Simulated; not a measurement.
**Run report: CH2ClFO2Si (charge +5), single-point calculation**

The run: single-point calculation of CH2ClFO2Si, charge +5, multiplicity 2. Method and program: UKS B97M-V/def2-mTZVPP.

Some settings of this run were made unusual or wrong on purpose. The geometry comes from this level: PBE0-D4/def2-TZVP.

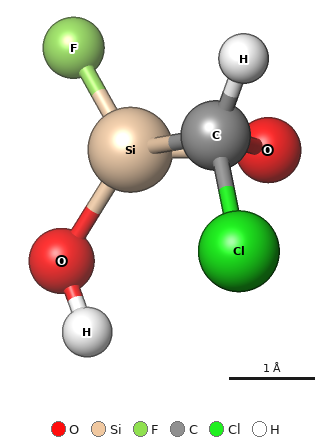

Fig. 1: The structure (ball-and-stick view, seen at a tilt). Bond lengths as drawn: C–Cl 1.76 Å, C–H 1.08 Å, C–O 1.48 Å, C–Si 1.79 Å, F–Si 1.57 Å, H–O 0.96 Å and O–Si 1.61 to 1.63 Å.

## Input file
```yaml
crystal:
  periodic: [false, false, false]
  atoms:
    - {symbol: O, position_ang: [1.728866, 0.184717, -0.829456]}
    - {symbol: Si, position_ang: [0.592801, -0.520226, 0.064165]}
    - {symbol: F, position_ang: [1.315904, -1.654324, 0.873815]}
    - {symbol: O, position_ang: [-0.894714, -0.836922, -0.533862]}
    - {symbol: C, position_ang: [-0.979983, 0.197012, 0.527653]}
    - {symbol: Cl, position_ang: [-1.474115, 1.776111, -0.078617]}
    - {symbol: H, position_ang: [1.447543, 0.894308, -1.412593]}
    - {symbol: H, position_ang: [-1.644203, -0.097775, 1.332995]}
basis:
  gaussian: {orbitals: def2-mTZVPP}
total_charge: 5
magnetization: {spin_polarized: true, initial_magnetization: 1}
hamiltonian: {xc: {name: B97M-V}}
output: {forces: true}
```

Machine: 4 threads of AMD EPYC, 23 GiB of memory available, shared host.

Run as:
```bash
dft run in.yaml --threads 4 --pin off --events-out ev --progress --plain --max-ram 10444MiB
```

## Output
```
Functional definition: B97M-V
  name "B97M-V"
  cite "Mardirossian & Head-Gordon, J. Chem. Phys. 142, 074111 (2015) doi:10.1063/1.4907719"
  cite "Becke, J. Chem. Phys. 107, 8554 (1997) doi:10.1063/1.475007"
  cite "Vydrov & Van Voorhis, J. Chem. Phys. 133, 244103 (2010) doi:10.1063/1.3521275"
  # Of w^i u^j: cxij and so on, Table III.
  parameter cx00 = 1.000
  parameter cx01 = 1.308
  parameter cx02 = 1.901
  parameter cx10 = 0.416
  parameter cx11 = 3.070
  parameter css00 = 1.000
  parameter css02 = -1.855
  parameter css10 = -5.668
  parameter css32 = -20.497
  parameter css42 = -20.364
  parameter cos00 = 1.000
  parameter cos01 = 1.573
  parameter cos03 = -6.298
  parameter cos10 = 2.535
  parameter cos32 = -6.427
  parameter b = 6.0
  parameter c = 0.01
  gx(w, u) = cx00 + cx01*u + cx02*u^2 + (cx10 + cx11*u)*w
  gss(w, u) = css00 + css02*u^2 + css10*w + (css32*w^3 + css42*w^4)*u^2
  gos(w, u) = cos00 + cos01*u + cos03*u^3 + cos10*w + cos32*w^3*u^2
  exchange = spin_sum(e_x_unif_s*gx(b97_w, b97_u_x))
  correlation = spin_sum(e_c_pw_mod_same_spin*gss(b97_w, b97_u_same))
      + integral(e_c_pw_mod_opposite_spin*gos(b97_w_opposite, b97_u_opposite)) + vv10(b, c)
1260 factors; their error is unknown
mean field evaluation 1: about -28015.8077 eV, gradient 1.6e2 eV
mean field evaluation 2: about -25861.1558 eV, gradient 5.1e2 eV
mean field evaluation 4: about -27958.3613 eV, gradient 1.5e2 eV
mean field evaluation 8: about -28158.0265 eV, gradient 4.6e0 eV
mean field evaluation 16: about -28160.5788 eV, gradient 8.4e-2 eV
mean field evaluation 32: about -28160.5790 eV, gradient 1.3e-5 eV
mean field evaluation 64: about -28144.7403 eV, gradient 3.6e1 eV
mean field evaluation 96: about -28160.4568 eV, gradient 1.2e0 eV
mean field evaluation 128: about -28160.5799 eV, gradient 1.6e-1 eV
mean field -28160.62549130 eV, -1034.8838988478 hartree, gradient 3.3e-6 eV, S^2 2.176055; 12 other end points of the search recorded, 0 dependent functions left out
the calculation of the forces begins
reference -28160.62553239 eV, -1034.8839003577 hartree; 30, 29 occupied and 125, 126 virtual orbitals, 1260 factors
Total energy: -28160.62553239 eV, -1034.8839003577 hartree
Atom 0 at     1.728866     0.184717    -0.829456 Å, force     3.179133     0.005404    -0.616253 eV/Å
Atom 1 at     0.592801    -0.520226     0.064165 Å, force     4.926658    -4.693356     0.498198 eV/Å
Atom 2 at     1.315904    -1.654324     0.873815 Å, force     1.240427    -2.690236     2.088265 eV/Å
Atom 3 at    -0.894714    -0.836922    -0.533862 Å, force    -1.345980     1.534584     1.119868 eV/Å
Atom 4 at    -0.979983     0.197012     0.527653 Å, force    -5.813206     1.184667    -3.570608 eV/Å
Atom 5 at    -1.474115     1.776111    -0.078617 Å, force    -2.098486     2.397342     0.224129 eV/Å
Atom 6 at     1.447543     0.894308    -1.412593 Å, force     1.042663     3.030246    -3.274710 eV/Å
Atom 7 at    -1.644203    -0.097775     1.332995 Å, force    -1.131209    -0.768651     3.531111 eV/Å
Dipole moment:    -0.543918     1.167220    -0.057983 e Å
```

## What the run reported

| quantity | value |
| --- | --- |
| outcome | converged |
| total energy | −28160.6255 eV |
| ⟨S²⟩ | 2.176 |
| SCF solution under orbital rotations | stable |
| largest force (length of the vector) | 6.924 eV/Å |
| wall time | 88 s (CPU time 5.7 min) |
| peak memory | 0.65 GiB |

## What went wrong

A setting was made wrong on purpose: charge. The program still converged, but the numbers can't be taken as results for the intended system. ⟨S²⟩ is 2.18 against 0.75 for a pure state: the solution is spin-contaminated.
